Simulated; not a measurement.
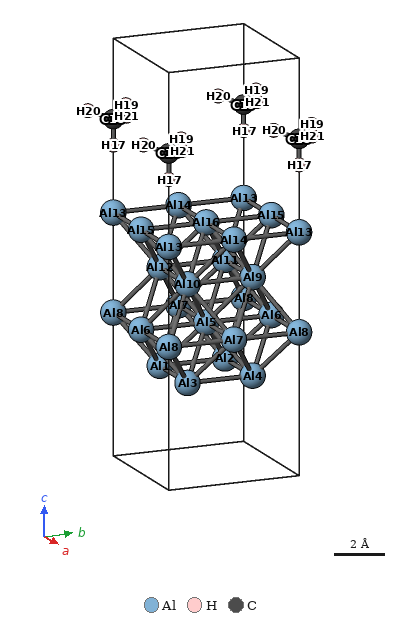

Fig. 1: The starting structure (ball-and-stick view of the cell of the calculation, with the vacuum cut short, seen slightly off an axis; atoms are numbered from 1 in the order of the input). An atom can appear more than once, as a periodic image.

Geometry relaxation, with input and output: Al₁₆H₄C (part 1 of 4)

- system: Al₁₆H₄C (slab, 21 atoms in the cell)
- method: DFT PBE, scalar-relativistic, plane waves, PAW, no spin polarisation

The structure derives from an entry of the Crystallography Open Database. The input holds or restrains some coordinates. Forces given for the steps count only the free coordinates. It belongs to a series of runs on one base structure; here: CH4 put at a top Al site. Figures and captions count atoms from 1; the log counts them from 0 in places.

The input:
```yaml
crystal:
  lattice:
    - [5.714302768, 0.0, 0.0]
    - [0.0, 5.714302768, 0.0]
    - [0.0, 0.0, 26.5106333555]
  atoms:
    - { symbol: Al, position: [0.25, 0.25, 0.320626063] }
    - { symbol: Al, position: [0.25, 0.75, 0.320626063] }
    - { symbol: Al, position: [0.75, 0.25, 0.320626063] }
    - { symbol: Al, position: [0.75, 0.75, 0.320626063] }
    - { symbol: Al, position: [0.5, 0.5, 0.3968336394] }
    - { symbol: Al, position: [0.5, 0.0, 0.3968336394] }
    - { symbol: Al, position: [0.0, 0.5, 0.3968336394] }
    - { symbol: Al, position: [0.0, 0.0, 0.3968336394] }
    - { symbol: Al, position: [0.75, 0.75, 0.4761953648] }
    - { symbol: Al, position: [0.75, 0.25, 0.4761953648] }
    - { symbol: Al, position: [0.25, 0.75, 0.4761953648] }
    - { symbol: Al, position: [0.25, 0.25, 0.4761953648] }
    - { symbol: Al, position: [0.0, 0.0, 0.5546069164] }
    - { symbol: Al, position: [0.0, 0.5, 0.5546069164] }
    - { symbol: Al, position: [0.5, 0.0, 0.5546069164] }
    - { symbol: Al, position: [0.5, 0.5, 0.5546069164] }
    - { symbol: H, position: [0.0, 0.0, 0.6609793279] }
    - { symbol: C, position: [0.0, 0.0, 0.7020949054] }
    - { symbol: H, position: [-0.1103299091, 0.1423081243, 0.715663046] }
    - { symbol: H, position: [-0.0680774963, -0.1667025662, 0.715663046] }
    - { symbol: H, position: [0.1784074054, 0.0243944419, 0.715663046] }
basis:
  ecutwfc: 420
kpoints:
  mp_grid: { grid: [5, 5, 1] }
hamiltonian:
  xc: pbe
scf:
  occupations: { method: gaussian, width: 0.1 }
output:
  forces: true
  eigenvalues: true
  write_density: true
  write_potential: true
  elf: true
  volumetric_format: npy
relax:
  adjacent_minimum: "off"
  f_tol: 0.03
  max_steps: 70
  constraints: [{ sites: [0, 1, 2, 3, 4, 5, 6, 7] }]
efield:
  axis: 3
  dipole_correction: true
  ramp_width: 0.04
```

Hardware: 4 threads of Intel Xeon @ 2.50GHz (Skylake/Cascade Lake), 32 GiB of memory available, shared host.

Run as:
```bash
dft run input.yaml --threads 4 --pin off --max-ram 10240MiB --backend cpu --events-out ev --progress --plain --runs-dir out
```

Log:
```
Engine: dft, x86_64-unknown-linux-gnu
Pseudopotentials: kind: paw
Pseudopotential: Al, paw, valence charge 3, recommended cutoff 420 eV (normal), Al.paw
Pseudopotential: H, paw, valence charge 1, recommended cutoff 420 eV (normal), H.paw
Pseudopotential: C, paw, valence charge 4, recommended cutoff 420 eV (normal), C.paw
Functional definition: PBE
  parameter kappa = 0.804
  parameter beta = 0.06672455060314922
  exchange = pbe_x(kappa = kappa, mu = beta*pi^2/3)
  correlation = pbe_c(beta = beta)
Crystal: 21 atoms, lattice volume = 865.659 Å³
Basis set: ecut = 420 eV, 17037 PW (Γ), exchange–correlation on 80×80×360 points (8 copies of the dense FFT grid, shifted against one another)
Bands: 49, of which v1, the nominal top of the filled ones, is band 28 counted from 1 (27 counted from 0)
Symmetry: 1 space group operations
Space group: P1 (ITA 1), of the structure as read, at distance tolerance 9.5e-5 Å
k-points: 13 of 25 (time reversal used)
Non-local potential: Al, projectors of the file, l = 0: 2, l = 1: 2, l = 2: 1
Non-local potential: H, projectors of the file, l = 0: 2, l = 1: 1
Non-local potential: C, projectors of the file, l = 0: 2, l = 1: 2, l = 2: 1
PAW form: soft (Blöchl's): semilocal exchange-correlation on the pseudo side does not see the compensation charge
PAW one-centre angular grid: Al, 110 points (default); XC on 64 Gauss nodes
PAW one-centre angular grid: H, 110 points (default); XC on 64 Gauss nodes
PAW one-centre angular grid: C, 110 points (default); XC on 64 Gauss nodes
Initial density: superposition of atomic densities (neutral atoms: chi_scale 0, normalization atom), corrected by the library's trained network
Initial wavefunctions: pseudopotential atomic-orbital guess
Functional: x = pbe(κ = 0.804, μ = 0.2195149727645171), c = pbe(β = 0.06672455060314922)
SCF iter   1: F=—  HF=-8911.782124 eV  |F-HF|=—  |Δ(HF+E_count)|=         —  Δρ=1.41e-3  dr2=7.28e-2  ethr=1.77e-3  p=0.018 e·Å  D=3.83e-3 V/Å  ΔV_dip=-0.10 eV  dr2_dipole=1.33e-2  V_vac-E_F(+/−)=4.11/4.21 eV  ⟨swp⟩=14.1  Hψ=4747  notcnv=0  defer=11
efield: sawtooth ramp at fractional position 0.9981 (placed from the atoms, in the widest stretch of the axis that holds none; the zero of the levels goes with the place), width 0.0400; the density the first Hamiltonian is built on has a dipole p = 0.018 e·Å; the dipole correction subtracts the counter field D = 3.83e-3 V/Å, which shifts the + side's vacuum level by -0.10 eV against the − side's; the planar-averaged density in the ramp window peaks in size at 2.6e-5 e/Å³
preconditioner: auto → LDOS  [insulator: Δε(μ)=0.158 eV  Ē_g=7.028 eV  σ=0.100 eV  W_gap=0.50  n_scr=86 (ndim 8)  ℏωp=9.4 eV  f_vac=0.520  D(μ)=10.84/eV (n_scr^D=48)  ε∞_Penn≈2.8  β→1.0]
SCF iter   2: F=—  HF=-8911.780051 eV  |F-HF|=—  |Δ(HF+E_count)|=   2.07e-3  Δρ=1.25e-3  dr2=2.00e-2  ethr=1.30e-4  p=0.021 e·Å  D=4.42e-3 V/Å  ΔV_dip=-0.12 eV  dr2_dipole=1.56e-4  V_vac-E_F(+/−)=4.23/4.34 eV  ⟨swp⟩=2.0  Hψ=1143  notcnv=0  defer=55
SCF iter   3: F=—  HF=-8911.778222 eV  |F-HF|=—  |Δ(HF+E_count)|=   1.83e-3  Δρ=8.33e-4  dr2=7.79e-3  ethr=3.57e-5  p=0.019 e·Å  D=4.00e-3 V/Å  ΔV_dip=-0.11 eV  dr2_dipole=1.50e-4  V_vac-E_F(+/−)=4.24/4.34 eV  ⟨swp⟩=2.0  Hψ=796  notcnv=0  defer=51
SCF iter   4: F=—  HF=-8911.776528 eV  |F-HF|=—  |Δ(HF+E_count)|=   1.69e-3  Δρ=2.89e-4  dr2=1.26e-3  ethr=1.39e-5  p=0.022 e·Å  D=4.67e-3 V/Å  ΔV_dip=-0.12 eV  dr2_dipole=8.40e-5  V_vac-E_F(+/−)=4.22/4.35 eV  ⟨swp⟩=2.0  Hψ=773  notcnv=0  defer=52
SCF iter   5: F=—  HF=-8911.776282 eV  |F-HF|=—  |Δ(HF+E_count)|=   2.46e-4  Δρ=8.16e-5  dr2=1.31e-4  ethr=2.25e-6  p=0.021 e·Å  D=4.49e-3 V/Å  ΔV_dip=-0.12 eV  dr2_dipole=1.07e-5  V_vac-E_F(+/−)=4.22/4.34 eV  ⟨swp⟩=2.0  Hψ=639  notcnv=0  defer=52
SCF iter   6: F=-8911.776263 eV  HF=-8911.776266 eV  |F-HF|=3.07e-6  |Δ(HF+E_count)|=   1.59e-5  Δρ=1.38e-5  dr2=3.78e-6  ethr=4.02e-8  p=0.022 e·Å  D=4.66e-3 V/Å  ΔV_dip=-0.12 eV  dr2_dipole=8.59e-7  V_vac-E_F(+/−)=4.22/4.34 eV  ⟨swp⟩=44.6  Hψ=7711  notcnv=0
SCF 1 converged in 6 iterations: F = -8911.776263 eV  dr2 = 3.78e-6
  greatest PAW one-centre occupation: 0.660 electrons in one spin orbital (limit 2), on the C atom at site 17 (counted from 0), in its partial waves of l = 0
relax step   1: F+E_penalty+E_count = -8911.77626322 eV  Δ(F+E_penalty+E_count) = +0.000e0 eV  max|allowed force component| = 2.101e-1 eV/Å  Δτ_max = 0.0000 Å  (6 SCF iters, dr2 threshold 2.25e-5 eV, accepted)
Initial density: handed on by an earlier stage of this run
Initial wavefunctions: those handed on with the density
iter 1 solved again at ethr=1.00e-3 eV; its pass at ethr=3.10e-3 eV (dr2=5.60e-1 eV) is discarded
SCF iter   1: F=—  HF=-8911.925411 eV  |F-HF|=—  |Δ(HF+E_count)|=         —  Δρ=1.07e-2  dr2=5.64e-1  ethr=1.00e-3  p=0.022 e·Å  D=4.66e-3 V/Å  ΔV_dip=-0.12 eV  dr2_dipole=1.98e-4  V_vac-E_F(+/−)=4.22/4.34 eV  ⟨swp⟩=1.0  Hψ=2581  notcnv=0  defer=85
efield: sawtooth ramp at fractional position 0.9981 (handed on by an earlier solve), width 0.0400; the density the first Hamiltonian is built on has a dipole p = 0.022 e·Å; the dipole correction subtracts the counter field D = 4.66e-3 V/Å, which shifts the + side's vacuum level by -0.12 eV against the − side's; the planar-averaged density in the ramp window peaks in size at 4.5e-7 e/Å³
preconditioner: auto → LDOS  [metal: Δε(μ)=0.016 eV  Ē_g=6.998 eV  σ=0.100 eV  W_gap=0.09  n_scr=86 (ndim 8)  ℏωp=9.4 eV  f_vac=0.518  D(μ)=10.52/eV (n_scr^D=48)  β→1.0]
SCF iter   2: F=—  HF=-8911.887062 eV  |F-HF|=—  |Δ(HF+E_count)|=   3.83e-2  Δρ=3.77e-3  dr2=2.16e-1  ethr=1.00e-3  p=-0.115 e·Å  D=-2.41e-2 V/Å  ΔV_dip=0.64 eV  dr2_dipole=7.54e-3  V_vac-E_F(+/−)=4.98/4.34 eV  ⟨swp⟩=3.0  Hψ=875  notcnv=0  defer=85
SCF iter   3: F=—  HF=-8911.792237 eV  |F-HF|=—  |Δ(HF+E_count)|=   9.48e-2  Δρ=7.98e-4  dr2=4.49e-3  ethr=3.86e-4  p=0.019 e·Å  D=3.88e-3 V/Å  ΔV_dip=-0.10 eV  dr2_dipole=6.13e-6  V_vac-E_F(+/−)=4.24/4.34 eV  ⟨swp⟩=2.7  Hψ=920  notcnv=0  defer=91
SCF iter   4: F=—  HF=-8911.790791 eV  |F-HF|=—  |Δ(HF+E_count)|=   1.45e-3  Δρ=2.05e-4  dr2=4.55e-4  ethr=8.02e-6  p=0.013 e·Å  D=2.64e-3 V/Å  ΔV_dip=-0.07 eV  dr2_dipole=6.90e-6  V_vac-E_F(+/−)=4.27/4.34 eV  ⟨swp⟩=2.3  Hψ=847  notcnv=0  defer=91
SCF iter   5: F=—  HF=-8911.791348 eV  |F-HF|=—  |Δ(HF+E_count)|=   5.57e-4  Δρ=3.83e-5  dr2=4.29e-5  ethr=8.13e-7  p=0.012 e·Å  D=2.43e-3 V/Å  ΔV_dip=-0.06 eV  dr2_dipole=6.04e-6  V_vac-E_F(+/−)=4.28/4.34 eV  ⟨swp⟩=2.0  Hψ=801  notcnv=0  defer=87
SCF iter   6: F=—  HF=-8911.791349 eV  |F-HF|=—  |Δ(HF+E_count)|=   3.30e-7  Δρ=1.26e-5  dr2=1.19e-5  ethr=7.66e-8  p=0.012 e·Å  D=2.44e-3 V/Å  ΔV_dip=-0.06 eV  dr2_dipole=1.81e-6  V_vac-E_F(+/−)=4.28/4.34 eV  ⟨swp⟩=2.0  Hψ=682  notcnv=0  defer=87
SCF iter   7: F=-8911.791349 eV  HF=-8911.791349 eV  |F-HF|=1.95e-7  |Δ(HF+E_count)|=   4.62e-7  Δρ=3.02e-6  dr2=2.82e-7  ethr=4.93e-9  p=0.011 e·Å  D=2.36e-3 V/Å  ΔV_dip=-0.06 eV  dr2_dipole=7.88e-8  V_vac-E_F(+/−)=4.28/4.34 eV  ⟨swp⟩=31.8  Hψ=6685  notcnv=0
SCF 2 converged in 7 iterations: F = -8911.791349 eV  dr2 = 2.82e-7
  greatest PAW one-centre occupation: 0.658 electrons in one spin orbital (limit 2), on the C atom at site 17 (counted from 0), in its partial waves of l = 0
relax step   2: F+E_penalty+E_count = -8911.79134888 eV  Δ(F+E_penalty+E_count) = -1.509e-2 eV  max|allowed force component| = 5.271e-2 eV/Å  Δτ_max = 0.1877 Å  (7 SCF iters, dr2 threshold 2.76e-6 eV, accepted)
iter 1 solved again at ethr=7.31e-4 eV; its pass at ethr=3.10e-3 eV (dr2=4.09e-1 eV) is discarded
SCF iter   1: F=—  HF=-8911.898499 eV  |F-HF|=—  |Δ(HF+E_count)|=         —  Δρ=9.40e-3  dr2=4.22e-1  ethr=7.31e-4  p=0.011 e·Å  D=2.36e-3 V/Å  ΔV_dip=-0.06 eV  dr2_dipole=1.93e-3  V_vac-E_F(+/−)=4.28/4.34 eV  ⟨swp⟩=1.2  Hψ=2329  notcnv=0  defer=63
efield: sawtooth ramp at fractional position 0.9981 (handed on by an earlier solve), width 0.0400; the density the first Hamiltonian is built on has a dipole p = 0.011 e·Å; the dipole correction subtracts the counter field D = 2.36e-3 V/Å, which shifts the + side's vacuum level by -0.06 eV against the − side's; the planar-averaged density in the ramp window peaks in size at 6.5e-7 e/Å³
preconditioner: auto → LDOS  [insulator: Δε(μ)=0.152 eV  Ē_g=6.976 eV  σ=0.100 eV  W_gap=0.51  n_scr=86 (ndim 8)  ℏωp=9.4 eV  f_vac=0.515  D(μ)=10.91/eV (n_scr^D=48)  ε∞_Penn≈2.8  β→1.0]
SCF iter   2: F=—  HF=-8911.870286 eV  |F-HF|=—  |Δ(HF+E_count)|=   2.82e-2  Δρ=3.29e-3  dr2=1.69e-1  ethr=7.31e-4  p=-0.104 e·Å  D=-2.16e-2 V/Å  ΔV_dip=0.57 eV  dr2_dipole=2.43e-3  V_vac-E_F(+/−)=4.92/4.34 eV  ⟨swp⟩=3.0  Hψ=870  notcnv=0  defer=63
SCF iter   3: F=—  HF=-8911.798252 eV  |F-HF|=—  |Δ(HF+E_count)|=   7.20e-2  Δρ=6.86e-4  dr2=3.62e-3  ethr=3.02e-4  p=0.016 e·Å  D=3.29e-3 V/Å  ΔV_dip=-0.09 eV  dr2_dipole=4.39e-4  V_vac-E_F(+/−)=4.25/4.34 eV  ⟨swp⟩=3.0  Hψ=919  notcnv=0  defer=68
SCF iter   4: F=—  HF=-8911.797182 eV  |F-HF|=—  |Δ(HF+E_count)|=   1.07e-3  Δρ=1.31e-4  dr2=3.09e-4  ethr=6.47e-6  p=0.008 e·Å  D=1.76e-3 V/Å  ΔV_dip=-0.05 eV  dr2_dipole=5.35e-5  V_vac-E_F(+/−)=4.29/4.34 eV  ⟨swp⟩=2.3  Hψ=723  notcnv=0  defer=68
SCF iter   5: F=—  HF=-8911.797149 eV  |F-HF|=—  |Δ(HF+E_count)|=   3.34e-5  Δρ=6.24e-5  dr2=1.08e-4  ethr=5.53e-7  p=0.008 e·Å  D=1.61e-3 V/Å  ΔV_dip=-0.04 eV  dr2_dipole=2.16e-5  V_vac-E_F(+/−)=4.30/4.34 eV  ⟨swp⟩=2.0  Hψ=696  notcnv=0  defer=68
SCF iter   6: F=—  HF=-8911.797134 eV  |F-HF|=—  |Δ(HF+E_count)|=   1.47e-5  Δρ=1.47e-5  dr2=2.20e-5  ethr=1.92e-7  p=0.008 e·Å  D=1.62e-3 V/Å  ΔV_dip=-0.04 eV  dr2_dipole=7.04e-6  V_vac-E_F(+/−)=4.30/4.34 eV  ⟨swp⟩=2.0  Hψ=639  notcnv=0  defer=68
SCF iter   7: F=—  HF=-8911.797891 eV  |F-HF|=—  |Δ(HF+E_count)|=   7.57e-4  Δρ=3.50e-6  dr2=5.04e-7  ethr=3.94e-8  p=0.007 e·Å  D=1.57e-3 V/Å  ΔV_dip=-0.04 eV  dr2_dipole=1.35e-7  V_vac-E_F(+/−)=4.30/4.34 eV  ⟨swp⟩=3.0  Hψ=1024  notcnv=0  defer=64
SCF iter   8: F=—  HF=-8911.797891 eV  |F-HF|=—  |Δ(HF+E_count)|=   4.67e-8  Δρ=1.21e-6  dr2=1.27e-7  ethr=1.79e-10  p=0.007 e·Å  D=1.57e-3 V/Å  ΔV_dip=-0.04 eV  dr2_dipole=3.95e-8  V_vac-E_F(+/−)=4.30/4.34 eV  ⟨swp⟩=36.8  Hψ=6169  notcnv=0
iter 9 did not close the SCF: its close was put off until two iterations running show no level that it waits for move by more than its bar (scf_convergence_deferred on its scf_iter line)
SCF iter   9: F=-8911.797891 eV  HF=-8911.797891 eV  |F-HF|=5.75e-9  |Δ(HF+E_count)|=   3.01e-8  Δρ=3.59e-7  dr2=1.08e-8  ethr=1.79e-10  p=0.008 e·Å  D=1.57e-3 V/Å  ΔV_dip=-0.04 eV  dr2_dipole=2.59e-9  V_vac-E_F(+/−)=4.30/4.34 eV  ⟨swp⟩=11.9  Hψ=3722  notcnv=0
SCF iter  10: F=-8911.797891 eV  HF=-8911.797891 eV  |F-HF|=2.13e-10  |Δ(HF+E_count)|=   5.82e-9  Δρ=1.13e-7  dr2=3.31e-10  ethr=1.93e-11  p=0.008 e·Å  D=1.57e-3 V/Å  ΔV_dip=-0.04 eV  dr2_dipole=1.24e-11  V_vac-E_F(+/−)=4.30/4.34 eV  ⟨swp⟩=10.5  Hψ=3460  notcnv=0
SCF 3 converged in 10 iterations: F = -8911.797891 eV  dr2 = 3.31e-10
  greatest PAW one-centre occupation: 0.657 electrons in one spin orbital (limit 2), on the C atom at site 17 (counted from 0), in its partial waves of l = 0
relax step   3: F+E_penalty+E_count = -8911.79789140 eV  Δ(F+E_penalty+E_count) = -6.543e-3 eV  max|allowed force component| = 4.736e-2 eV/Å  Δτ_max = 0.1672 Å  (10 SCF iters, accepted)
iter 1 solved again at ethr=6.76e-4 eV; its pass at ethr=3.10e-3 eV (dr2=3.79e-1 eV) is discarded
```

Cost: the PBE relaxation behind this (21 atoms in its input) took 2.1 min of wall time on 4 threads of Intel Xeon Platinum 8259CL (Skylake/Cascade Lake). The machine was shared, and the program was a development build.
